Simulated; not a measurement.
# Bands of ZrO₂ along high-symmetry lines by PBEsol and r²SCAN

ZrO₂ (space group P4₂/mnm, No. 136), with a = 4.851 Å and c = 3.240 Å. The same cell and path were run with PBEsol and r²SCAN. Each set has its zero at its own valence-band top.

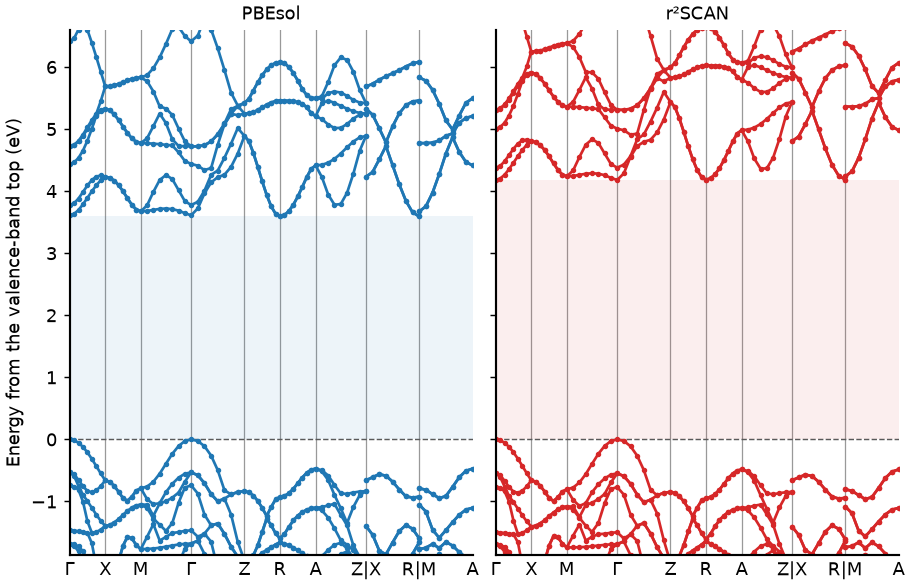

| functional | gap on the path (eV) | smallest vertical gap (eV) | valence top | conduction bottom |
| --- | --- | --- | --- | --- |
| PBEsol | 3.59 | 3.61 | Γ | R |
| r²SCAN | 4.18 | 4.18 | Γ | Γ |

r²SCAN gives the widest gap on this path, 4.18 eV, and PBEsol the narrowest, 3.59 eV: 0.59 eV apart. The place of a band edge changes with the functional, as the table shows. This is not the usual form of ZrO₂, which has the space group P2₁/c.

Unless a measurement is named, the values are calculated.

Wall times of the underlying runs (SCF, dense-mesh levels and bands, from a saved state, ZrO2, 6 atoms, k-mesh 4×4×6, cutoff 600 eV), all on 4 threads of Arm Neoverse V1, shared host:

| level | dense mesh | wall time |
| --- | --- | --- |
| PBEsol | 10×10×16 | 9.8 s |
| r2SCAN | 10×10×14 | 13 s |

Each time is that of one step. Some steps read the files of earlier runs, which need not all be listed here.
